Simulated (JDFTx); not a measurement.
# Band-structure run, with input and output: NaCl

NaCl (Pm-3m, 2 atoms in the cell), computed with Kohn-Sham DFT of a periodic cell, LDA, PseudoDojo-SR-LDA-0.4.1-standard, no spin polarisation (JDFTx 1.7.0 (patched build)).

The structure derives from a Materials Project entry.

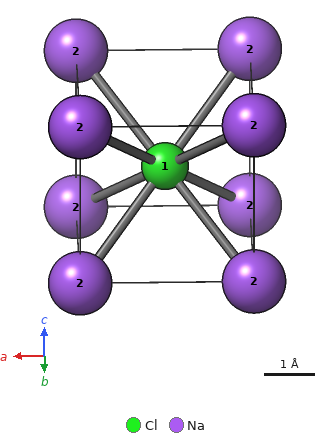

Fig. 1: The structure (ball-and-stick view of the cell of the calculation, seen at an oblique angle; atoms are numbered from 1 in the order of the input). Near neighbours in the crystal (not all of them lie inside the picture): Cl has 8 Na at 3.03 Å; Na has 8 Cl at 3.03 Å.

**Input file**
```
lattice \
    6.6181799364     0.0000000000     0.0000000000 \
    0.0000000000     6.6181799364     0.0000000000 \
    0.0000000000     0.0000000000     6.6181799364
coords-type Lattice
ion Cl     0.5000000000     0.5000000000     0.5000000000 1
ion Na     0.0000000000     0.0000000000     0.0000000000 1

ion-species pseudo/Cl.upf
ion-species pseudo/Na.upf
elec-cutoff 44 352
elec-ex-corr lda-PW
elec-smearing Fermi 0.0018374661
elec-n-bands 14
electronic-minimize nIterations 30 energyDiffThreshold 1e-06
davidson-band-ratio 1.3
forces-output-coords Cartesian
include path.kpoints
symmetries none
fix-electron-density run.$VAR

dump-name bands.$VAR
dump End Ecomponents EigStats BandEigs Kpoints Forces
```

**File path.kpoints**
```
kpoint +0.0000000000 +0.0000000000 +0.0000000000 0.020000000000
kpoint +0.0000000000 +0.0833333333 +0.0000000000 0.020000000000
kpoint +0.0000000000 +0.1666666667 +0.0000000000 0.020000000000
kpoint +0.0000000000 +0.2500000000 +0.0000000000 0.020000000000
kpoint +0.0000000000 +0.3333333333 +0.0000000000 0.020000000000
kpoint +0.0000000000 +0.4166666667 +0.0000000000 0.020000000000
kpoint +0.0000000000 +0.5000000000 +0.0000000000 0.020000000000
kpoint +0.0833333333 +0.5000000000 +0.0000000000 0.020000000000
kpoint +0.1666666667 +0.5000000000 +0.0000000000 0.020000000000
kpoint +0.2500000000 +0.5000000000 +0.0000000000 0.020000000000
kpoint +0.3333333333 +0.5000000000 +0.0000000000 0.020000000000
kpoint +0.4166666667 +0.5000000000 +0.0000000000 0.020000000000
kpoint +0.5000000000 +0.5000000000 +0.0000000000 0.020000000000
kpoint +0.4444444444 +0.4444444444 +0.0000000000 0.020000000000
kpoint +0.3888888889 +0.3888888889 +0.0000000000 0.020000000000
kpoint +0.3333333333 +0.3333333333 +0.0000000000 0.020000000000
kpoint +0.2777777778 +0.2777777778 +0.0000000000 0.020000000000
kpoint +0.2222222222 +0.2222222222 +0.0000000000 0.020000000000
kpoint +0.1666666667 +0.1666666667 +0.0000000000 0.020000000000
kpoint +0.1111111111 +0.1111111111 +0.0000000000 0.020000000000
kpoint +0.0555555556 +0.0555555556 +0.0000000000 0.020000000000
kpoint +0.0000000000 +0.0000000000 +0.0000000000 0.020000000000
kpoint +0.0454545455 +0.0454545455 +0.0454545455 0.020000000000
kpoint +0.0909090909 +0.0909090909 +0.0909090909 0.020000000000
kpoint +0.1363636364 +0.1363636364 +0.1363636364 0.020000000000
kpoint +0.1818181818 +0.1818181818 +0.1818181818 0.020000000000
kpoint +0.2272727273 +0.2272727273 +0.2272727273 0.020000000000
kpoint +0.2727272727 +0.2727272727 +0.2727272727 0.020000000000
kpoint +0.3181818182 +0.3181818182 +0.3181818182 0.020000000000
kpoint +0.3636363636 +0.3636363636 +0.3636363636 0.020000000000
kpoint +0.4090909091 +0.4090909091 +0.4090909091 0.020000000000
kpoint +0.4545454545 +0.4545454545 +0.4545454545 0.020000000000
kpoint +0.5000000000 +0.5000000000 +0.5000000000 0.020000000000
kpoint +0.4500000000 +0.5000000000 +0.4500000000 0.020000000000
kpoint +0.4000000000 +0.5000000000 +0.4000000000 0.020000000000
kpoint +0.3500000000 +0.5000000000 +0.3500000000 0.020000000000
kpoint +0.3000000000 +0.5000000000 +0.3000000000 0.020000000000
kpoint +0.2500000000 +0.5000000000 +0.2500000000 0.020000000000
kpoint +0.2000000000 +0.5000000000 +0.2000000000 0.020000000000
kpoint +0.1500000000 +0.5000000000 +0.1500000000 0.020000000000
kpoint +0.1000000000 +0.5000000000 +0.1000000000 0.020000000000
kpoint +0.0500000000 +0.5000000000 +0.0500000000 0.020000000000
kpoint +0.0000000000 +0.5000000000 +0.0000000000 0.020000000000
kpoint +0.5000000000 +0.5000000000 +0.0000000000 0.020000000000
kpoint +0.5000000000 +0.5000000000 +0.0833333333 0.020000000000
kpoint +0.5000000000 +0.5000000000 +0.1666666667 0.020000000000
kpoint +0.5000000000 +0.5000000000 +0.2500000000 0.020000000000
kpoint +0.5000000000 +0.5000000000 +0.3333333333 0.020000000000
kpoint +0.5000000000 +0.5000000000 +0.4166666667 0.020000000000
kpoint +0.5000000000 +0.5000000000 +0.5000000000 0.020000000000
```

Machine: 1 thread of Arm Neoverse V1, 24 GiB of memory available, shared host.

Command:
```bash
jdftx -c 1 -i bands.in -o bands.out
```

**Output**
```
*************** JDFTx 1.7.0 (patched build) ***************

Input parsed successfully to the following command list (including defaults):
[... the input with its defaults ...]

---------- Initializing the Grid ----------
R =
[      6.61818            0            0  ]
[            0      6.61818            0  ]
[            0            0      6.61818  ]
unit cell volume = 289.878
G =
[   0.949383          0          0  ]
[          0   0.949383          0  ]
[          0          0   0.949383  ]
Minimum fftbox size, Smin = [  56  56  56  ]
Chosen fftbox size, S = [  56  56  56  ]

---------- Initializing tighter grid for wavefunction operations ----------
R =
[      6.61818            0            0  ]
[            0      6.61818            0  ]
[            0            0      6.61818  ]
unit cell volume = 289.878
G =
[   0.949383          0          0  ]
[          0   0.949383          0  ]
[          0          0   0.949383  ]
Minimum fftbox size, Smin = [  40  40  40  ]
Chosen fftbox size, S = [  40  40  40  ]

---------- Exchange Correlation functional ----------
Initalized Slater LDA exchange.
Initalized Perdew-Wang LDA correlation.

---------- Setting up pseudopotentials ----------
Width of ionic core gaussian charges (only for fluid interactions / plotting) set to 0

Reading pseudopotential file 'pseudo/Cl.upf':
  'Cl' pseudopotential, 'SLA  PW   NOGX NOGC' functional
  Generated using ONCVPSP code by D. R. Hamann
  7 valence electrons, 2 orbitals, 6 projectors, 1001 radial grid points, with lMax = 2
    3S    l: 0   occupation:  2.0   eigenvalue: -0.760433
    3P    l: 1   occupation:  5.0   eigenvalue: -0.319777
  Core radius for overlap checks: 1.71 bohrs.

Reading pseudopotential file 'pseudo/Na.upf':
  'Na' pseudopotential, 'SLA  PW   NOGX NOGC' functional
  Generated using ONCVPSP code by D. R. Hamann
  9 valence electrons, 3 orbitals, 4 projectors, 1001 radial grid points, with lMax = 1
    2S    l: 0   occupation:  2.0   eigenvalue: -2.070187
    2P    l: 1   occupation:  6.0   eigenvalue: -1.059373
    3S    l: 0   occupation:  1.0   eigenvalue: -0.103610
  Core radius for overlap checks: 1.48 bohrs.

Initialized 2 species with 2 total atoms.

Folded 50 k-points by 1x1x1 to 50 k-points.

---------- Setting up k-points, bands, fillings ----------
No reducable k-points.
Computing the number of bands and number of electrons
Calculating initial fillings.
nElectrons:  16.000000   nBands: 14   nStates: 50

----- Setting up reduced wavefunction bases (one per k-point) -----
average nbasis = 4035.860 , ideal nbasis = 4040.999

---------- Setting up ewald sum ----------
Optimum gaussian width for ewald sums = 2.352215 bohr.
Real space sum over 1331 unit cells with max indices [  5  5  5  ]
Reciprocal space sum over 2197 terms with max indices [  6  6  6  ]

---------- Allocating electronic variables ----------
Reading n from file 'run.n' ... done
Initializing wave functions:  linear combination of atomic orbitals
Note: number of bands (14) exceeds available atomic orbitals (9)

----------- Band structure minimization -------------
Minimization will be done independently for each quantum number.

---- Minimization of quantum number:     0  [ +0.0000000 +0.0000000 +0.0000000 ]  0.040000000 ----
BandDavidson: Iter:   0  Eband: -0.013975891751983
BandDavidson: Iter:   1  Eband: -0.048094810065340  dEband: -3.411892e-02
BandDavidson: Iter:   2  Eband: -0.051891161882069  dEband: -3.796352e-03
BandDavidson: Iter:   3  Eband: -0.052357582472583  dEband: -4.664206e-04
[... 733 lines of inner loops ...]
BandDavidson: Iter:   6  Eband: -0.062236143854962  dEband: -1.471722e-06
BandDavidson: Iter:   7  Eband: -0.062236467263032  dEband: -3.234081e-07
BandDavidson: Converged (dEband<1.000000e-06)
	FillingsUpdate:  mu: +0.158635126  nElectrons: 16.000000

Dumping 'bands.eigStats' ...
	eMin: -1.745058 at state 21 ( [ +0.000000 +0.000000 +0.000000 ] spin 0 )
	HOMO: +0.075716 at state 43 ( [ +0.500000 +0.500000 +0.000000 ] spin 0 )
	mu  : +0.158635
	LUMO: +0.208103 at state 21 ( [ +0.000000 +0.000000 +0.000000 ] spin 0 )
	eMax: +0.646109 at state 32 ( [ +0.500000 +0.500000 +0.500000 ] spin 0 )
	HOMO-LUMO gap: +0.132387
	Optical gap  : +0.151074 at state 0 ( [ +0.000000 +0.000000 +0.000000 ] spin 0 )
Done!
```

**Summary**

- outcome: converged
- space group (tolerance 0.01 Å): Pm-3m (221)
- electrons treated: 16
- gap on the band path: 3.60 eV
- wall time: 27 s
- peak memory: 0.1 GiB
